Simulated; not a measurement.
**Run report: HgPd, phonon calculation (part 1 of 2)**

- system: HgPd (P4/mmm, 2 atoms in the cell)
- method: DFT, PBEsol, PAW with the program's default frozen-core files, scalar-relativistic; harmonic phonons by finite displacements, no spin polarisation

The structure derives from an entry of the Crystallography Open Database. Its volume is 0.97 times that of the source entry. It belongs to a series of runs on one base structure; here: volume scaled by 0.970, PAW files. Figures and captions count atoms from 1; the log counts them from 0 in places.

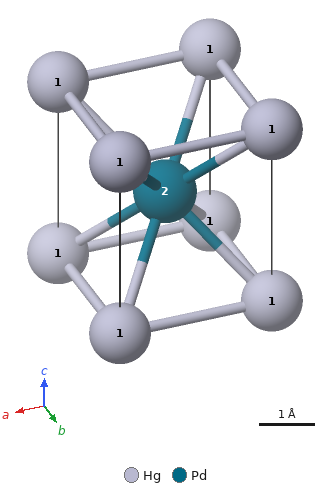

**Figure 1.** The structure (ball-and-stick view of the cell of the calculation, seen at an oblique angle; atoms are numbered from 1 in the order of the input). An atom can appear more than once, as a periodic image. Near neighbours in the periodic cell (some may lie outside the picture): Hg has 4 Hg at 2.99 Å and 8 Pd at 2.80 Å; Pd has 8 Hg at 2.80 Å and 4 Pd at 2.99 Å.

Input
```yaml
crystal:
  lattice:
    - [2.99145567934, 0.0, 0.0]
    - [0.0, 2.99145567934, 0.0]
    - [0.0, 0.0, 3.67537572455]
  atoms:
    - { symbol: Hg, position: [0.0, 0.0, 0.0] }
    - { symbol: Pd, position: [0.5, 0.5, 0.5] }
kpoints:
  mp_grid: { grid: [12, 12, 10] }
scf:
  occupations: { method: fermi_dirac, width: 0.1 }
hamiltonian:
  xc: pbesol
  pseudopotentials: { kind: paw }
phonons:
  qmesh: [2, 2, 2]
  qpath:
    path:
      - [0.0, 0.0, 0.0]
      - [0.0, 0.5, 0.0]
      - [0.5, 0.5, 0.0]
      - [0.0, 0.0, 0.0]
      - [0.0, 0.0, 0.5]
      - [0.0, 0.5, 0.5]
      - [0.5, 0.5, 0.5]
      - [0.0, 0.0, 0.5]
      - [0.0, 0.5, 0.0]
    npoints: 6
  temperatures: { t_min: 0, t_max: 1000, t_step: 100 }
```

Hardware: 1 thread of Arm Neoverse V1, 24 GiB of memory available, shared host.

Launch command:
```bash
dft run input.yaml --threads 1 --pin off --max-ram 3072MiB --backend cpu --events-out ev --progress --plain --runs-dir out
```

Log
```
Engine: dft, aarch64-unknown-linux-gnu
Pseudopotentials: kind: paw
Pseudopotential: Hg, paw, valence charge 20, recommended cutoff 420 eV (normal), Hg.paw
Pseudopotential: Pd, paw, valence charge 18, recommended cutoff 420 eV (normal), Pd.paw
Functional definition: PBEsol
  exchange = pbesol_x
  correlation = pbesol_c
Crystal: 8 atoms, lattice volume = 131.561 Å³
Basis set: ecut = 420 eV, 2523 PW (Γ), exchange–correlation on 40×80×100 points (8 copies of the dense FFT grid, shifted against one another)
Bands: 88, of which v1, the nominal top of the filled ones, is band 76 counted from 1 (75 counted from 0)
Symmetry: 32 space group operations
k-points: 84 of 360
Non-local potential: Hg, projectors of the file, l = 0: 3, l = 1: 2, l = 2: 2, l = 3: 1
Non-local potential: Pd, projectors of the file, l = 0: 2, l = 1: 2, l = 2: 2, l = 3: 1
PAW form: soft (Blöchl's): semilocal exchange-correlation on the pseudo side does not see the compensation charge
PAW frozen core: Hg, regenerated for the run's functional, and the local potential with it (the file was generated under x = pbe(κ = 0.804, μ = 0.2195149727645171), c = pbe(β = 0.06672455060314922))
PAW frozen core: Pd, regenerated for the run's functional, and the local potential with it (the file was generated under x = pbe(κ = 0.804, μ = 0.2195149727645171), c = pbe(β = 0.06672455060314922))
PAW one-centre angular grid: Hg, 590 points (default); XC on 64 Gauss nodes
PAW one-centre angular grid: Pd, 590 points (default); XC on 64 Gauss nodes
Initial density: handed on by an earlier stage of this run
Initial wavefunctions: those handed on with the density
Functional: x = pbesol(κ = 0.804, μ = 0.12345679012345678), c = pbesol(β = 0.046)
SCF iter   1: F=—  HF=-82300.643954 eV  |F-HF|=—  |Δ(HF+E_count)|=         —  Δρ=8.15e-8  dr2=7.90e-12  ethr=1.00e-12  ⟨swp⟩=3.1  Hψ=19288  notcnv=0
preconditioner: auto → Kerker (q_TF=auto, 2.795 Å⁻¹)  [metal: Δε(μ)=0.020 eV  Ē_g=10.098 eV  σ=0.100 eV  W_gap=0.05  n_scr=52 (ndim 8)  ℏωp=30.4 eV  f_vac=0.000  D(μ)=1.69/eV (n_scr^D=8)]
SCF iter   2: F=-82300.643954 eV  HF=-82300.643954 eV  |F-HF|=1.46e-11  |Δ(HF+E_count)|=  2.91e-11  Δρ=4.71e-8  dr2=2.69e-12  ethr=1.00e-12  ⟨swp⟩=3.0  Hψ=15399  notcnv=0
SCF 1 converged in 2 iterations: F = -82300.643954 eV  dr2 = 2.69e-12
  greatest PAW one-centre occupation: 1.000 electrons in one spin orbital (limit 2), on the Hg atom at site 6 (counted from 0), in its partial waves of l = 0
Crystal: 2 atoms, lattice volume = 32.890 Å³
Basis set: ecut = 420 eV, 617 PW (Γ), exchange–correlation on 40×40×50 points (8 copies of the dense FFT grid, shifted against one another)
Bands: 23, of which v1, the nominal top of the filled ones, is band 19 counted from 1 (18 counted from 0)
Symmetry: 16 space group operations
k-points: 168 of 1440
Initial density: read from a saved state, or passed on in memory by an earlier SCF of this step, an earlier step, the calling program or the single point that the run made first
Initial wavefunctions: pseudopotential atomic-orbital guess
iter 1 solved again at ethr=7.62e-9 eV; its pass at ethr=3.10e-3 eV (dr2=2.90e-6 eV) is discarded
SCF iter   1: F=—  HF=-20575.161020 eV  |F-HF|=—  |Δ(HF+E_count)|=         —  Δρ=8.80e-7  dr2=7.62e-11  ethr=7.62e-9  ⟨swp⟩=3.4  Hψ=25312  notcnv=0
eigensolver tolerance schedule: the retry pair's looser diagonalisation over-reported the residual by 37989.92 of it (diagonalisation noise at 0.10 of the residual, at the tolerance the schedule requests for it); recorded, not acted on — ethr = c·dr2/N_el stays at c = 1.0e-1
preconditioner: auto → Kerker (q_TF=auto, 2.795 Å⁻¹)  [metal: Δε(μ)=0.020 eV  Ē_g=11.605 eV  σ=0.100 eV  W_gap=0.05  n_scr=14 (ndim 8)  ℏωp=30.4 eV  f_vac=0.000  D(μ)=0.42/eV (n_scr^D=0)]
SCF iter   2: F=-20575.160988 eV  HF=-20575.160988 eV  |F-HF|=4.00e-11  |Δ(HF+E_count)|=   3.12e-5  Δρ=5.06e-7  dr2=4.93e-11  ethr=1.00e-12  ⟨swp⟩=5.1  Hψ=13573  notcnv=0
SCF 2 converged in 2 iterations: F = -20575.160988 eV  dr2 = 4.93e-11
  greatest PAW one-centre occupation: 1.000 electrons in one spin orbital (limit 2), on the Hg atom at site 0 (counted from 0), in its partial waves of l = 0
phonons: the bands overlap, so this run is a metal and interpolates without the dipole-dipole term. If the crystal is really an insulator or semiconductor, its LO-TO splitting is missing
Symmetry: 1 space group operations
k-points: 182 of 360 (time reversal used)
iter 1 solved again at ethr=5.23e-8 eV; its pass at ethr=3.10e-3 eV (dr2=7.95e-5 eV) is discarded
SCF iter   1: F=—  HF=-82300.644057 eV  |F-HF|=—  |Δ(HF+E_count)|=         —  Δρ=7.94e-5  dr2=2.02e-6  ethr=5.23e-8  ⟨swp⟩=2.2  Hψ=58256  notcnv=0  defer=155
preconditioner: auto → Kerker (q_TF=auto, 2.795 Å⁻¹)  [metal: Δε(μ)=0.020 eV  Ē_g=10.099 eV  σ=0.100 eV  W_gap=0.05  n_scr=52 (ndim 8)  ℏωp=30.4 eV  f_vac=0.000  D(μ)=1.69/eV (n_scr^D=8)]
SCF iter   2: F=—  HF=-82300.643930 eV  |F-HF|=—  |Δ(HF+E_count)|=   1.27e-4  Δρ=4.40e-5  dr2=8.70e-7  ethr=1.33e-9  ⟨swp⟩=1.2  Hψ=16342  notcnv=0  defer=155
SCF iter   3: F=—  HF=-82300.643930 eV  |F-HF|=—  |Δ(HF+E_count)|=   1.32e-7  Δρ=4.96e-6  dr2=2.83e-8  ethr=5.73e-10  ⟨swp⟩=2.0  Hψ=22531  notcnv=0  defer=155
SCF iter   4: F=—  HF=-82300.643930 eV  |F-HF|=—  |Δ(HF+E_count)|=   1.91e-9  Δρ=1.61e-6  dr2=8.13e-9  ethr=1.86e-11  ⟨swp⟩=1.3  Hψ=18226  notcnv=0  defer=155
SCF iter   5: F=—  HF=-82300.643930 eV  |F-HF|=—  |Δ(HF+E_count)|=   1.02e-9  Δρ=4.92e-7  dr2=1.59e-9  ethr=5.35e-12  ⟨swp⟩=1.2  Hψ=15674  notcnv=0  defer=155
SCF iter   6: F=—  HF=-82300.643930 eV  |F-HF|=—  |Δ(HF+E_count)|=  2.04e-10  Δρ=2.11e-7  dr2=9.30e-11  ethr=1.04e-12  ⟨swp⟩=2.0  Hψ=19017  notcnv=0  defer=155
SCF iter   7: F=—  HF=-82300.643930 eV  |F-HF|=—  |Δ(HF+E_count)|=    0.00e0  Δρ=6.30e-8  dr2=1.02e-11  ethr=1.00e-12  ⟨swp⟩=1.0  Hψ=15463  notcnv=0  defer=155
SCF iter   8: F=-82300.643930 eV  HF=-82300.643930 eV  |F-HF|=0.00e0  |Δ(HF+E_count)|=    0.00e0  Δρ=1.74e-8  dr2=5.43e-13  ethr=1.00e-12  ⟨swp⟩=4.6  Hψ=52965  notcnv=0
SCF 3 converged in 8 iterations: F = -82300.643930 eV  dr2 = 5.43e-13
iter 1 solved again at ethr=1.40e-7 eV; its pass at ethr=3.10e-3 eV (dr2=2.12e-4 eV) is discarded
SCF iter   1: F=—  HF=-82300.644070 eV  |F-HF|=—  |Δ(HF+E_count)|=         —  Δρ=1.52e-4  dr2=2.65e-5  ethr=1.40e-7  ⟨swp⟩=2.2  Hψ=56170  notcnv=0  defer=144
SCF iter   2: F=—  HF=-82300.643936 eV  |F-HF|=—  |Δ(HF+E_count)|=   1.34e-4  Δρ=8.99e-5  dr2=9.69e-6  ethr=1.74e-8  ⟨swp⟩=1.0  Hψ=15468  notcnv=0  defer=144
SCF iter   3: F=—  HF=-82300.643934 eV  |F-HF|=—  |Δ(HF+E_count)|=   2.38e-6  Δρ=9.79e-6  dr2=6.85e-8  ethr=6.38e-9  ⟨swp⟩=2.0  Hψ=20899  notcnv=0  defer=144
SCF iter   4: F=—  HF=-82300.643934 eV  |F-HF|=—  |Δ(HF+E_count)|=   2.10e-9  Δρ=1.99e-6  dr2=1.15e-8  ethr=4.51e-11  ⟨swp⟩=2.0  Hψ=28121  notcnv=0  defer=144
SCF iter   5: F=—  HF=-82300.643934 eV  |F-HF|=—  |Δ(HF+E_count)|=  8.73e-10  Δρ=7.61e-7  dr2=2.30e-9  ethr=7.58e-12  ⟨swp⟩=2.0  Hψ=18948  notcnv=0  defer=144
SCF iter   6: F=—  HF=-82300.643934 eV  |F-HF|=—  |Δ(HF+E_count)|=  3.20e-10  Δρ=2.77e-7  dr2=2.59e-10  ethr=1.52e-12  ⟨swp⟩=2.0  Hψ=19121  notcnv=0  defer=144
SCF iter   7: F=—  HF=-82300.643934 eV  |F-HF|=—  |Δ(HF+E_count)|=  5.82e-11  Δρ=1.08e-7  dr2=4.05e-11  ethr=1.00e-12  ⟨swp⟩=1.0  Hψ=15463  notcnv=0  defer=144
SCF iter   8: F=-82300.643934 eV  HF=-82300.643934 eV  |F-HF|=1.46e-11  |Δ(HF+E_count)|=  1.46e-11  Δρ=3.70e-8  dr2=1.29e-12  ethr=1.00e-12  ⟨swp⟩=4.1  Hψ=61277  notcnv=0
SCF 4 converged in 8 iterations: F = -82300.643934 eV  dr2 = 1.29e-12
Basis set: ecut = 420 eV, 2509 PW (Γ), FFT grids on a1, a1+a2, a3, exchange–correlation on 60×60×100 points (8 copies of the dense FFT grid, shifted against one another)
Symmetry: 64 space group operations
k-points: 48 of 360
SCF iter   1: F=—  HF=-82300.643954 eV  |F-HF|=—  |Δ(HF+E_count)|=         —  Δρ=8.06e-8  dr2=7.74e-12  ethr=1.00e-12  ⟨swp⟩=3.1  Hψ=11057  notcnv=0
preconditioner: auto → Kerker (q_TF=auto, 2.795 Å⁻¹)  [metal: Δε(μ)=0.020 eV  Ē_g=10.036 eV  σ=0.100 eV  W_gap=0.05  n_scr=46 (ndim 8)  ℏωp=30.4 eV  f_vac=0.000  D(μ)=1.69/eV (n_scr^D=6)]
SCF iter   2: F=-82300.643954 eV  HF=-82300.643954 eV  |F-HF|=2.91e-11  |Δ(HF+E_count)|=  1.46e-11  Δρ=4.67e-8  dr2=2.64e-12  ethr=1.00e-12  ⟨swp⟩=3.0  Hψ=8755  notcnv=0
SCF 5 converged in 2 iterations: F = -82300.643954 eV  dr2 = 2.64e-12
Symmetry: 2 space group operations
k-points: 109 of 360 (time reversal used)
iter 1 solved again at ethr=5.12e-8 eV; its pass at ethr=3.10e-3 eV (dr2=7.78e-5 eV) is discarded
SCF iter   1: F=—  HF=-82300.643876 eV  |F-HF|=—  |Δ(HF+E_count)|=         —  Δρ=7.83e-5  dr2=1.90e-6  ethr=5.12e-8  ⟨swp⟩=2.1  Hψ=34885  notcnv=0  defer=92
preconditioner: auto → Kerker (q_TF=auto, 2.795 Å⁻¹)  [metal: Δε(μ)=0.001 eV  Ē_g=10.040 eV  σ=0.100 eV  W_gap=0.00  n_scr=46 (ndim 8)  ℏωp=30.4 eV  f_vac=0.000  D(μ)=1.69/eV (n_scr^D=6)]
SCF iter   2: F=—  HF=-82300.643927 eV  |F-HF|=—  |Δ(HF+E_count)|=   5.10e-5  Δρ=4.33e-5  dr2=8.21e-7  ethr=1.25e-9  ⟨swp⟩=1.7  Hψ=11356  notcnv=0  defer=92
SCF iter   3: F=—  HF=-82300.643927 eV  |F-HF|=—  |Δ(HF+E_count)|=   1.20e-7  Δρ=4.87e-6  dr2=2.56e-8  ethr=5.40e-10  ⟨swp⟩=2.0  Hψ=13622  notcnv=0  defer=92
SCF iter   4: F=—  HF=-82300.643927 eV  |F-HF|=—  |Δ(HF+E_count)|=   1.46e-9  Δρ=1.69e-6  dr2=7.35e-9  ethr=1.68e-11  ⟨swp⟩=1.3  Hψ=10202  notcnv=0  defer=92
SCF iter   5: F=—  HF=-82300.643927 eV  |F-HF|=—  |Δ(HF+E_count)|=  9.60e-10  Δρ=4.72e-7  dr2=1.32e-9  ethr=4.84e-12  ⟨swp⟩=1.3  Hψ=9368  notcnv=0  defer=92
SCF iter   6: F=—  HF=-82300.643927 eV  |F-HF|=—  |Δ(HF+E_count)|=  1.75e-10  Δρ=1.39e-7  dr2=5.68e-11  ethr=1.00e-12  ⟨swp⟩=2.1  Hψ=12019  notcnv=0  defer=92
SCF iter   7: F=—  HF=-82300.643927 eV  |F-HF|=—  |Δ(HF+E_count)|=    0.00e0  Δρ=4.33e-8  dr2=6.86e-12  ethr=1.00e-12  ⟨swp⟩=1.0  Hψ=9269  notcnv=0  defer=92
SCF iter   8: F=-82300.643927 eV  HF=-82300.643927 eV  |F-HF|=1.46e-11  |Δ(HF+E_count)|=  1.46e-11  Δρ=2.01e-8  dr2=4.79e-13  ethr=1.00e-12  ⟨swp⟩=4.4  Hψ=31670  notcnv=0
SCF 6 converged in 8 iterations: F = -82300.643927 eV  dr2 = 4.79e-13
  greatest PAW one-centre occupation: 1.000 electrons in one spin orbital (limit 2), on the Hg atom at site 4 (counted from 0), in its partial waves of l = 0
iter 1 solved again at ethr=1.39e-7 eV; its pass at ethr=3.10e-3 eV (dr2=2.12e-4 eV) is discarded
```

Time and hardware: the PBEsol phonon run behind this needed 11 min (wall time) on one thread of Arm Neoverse V1. The machine was shared, so the time is rough. The program was a development build.
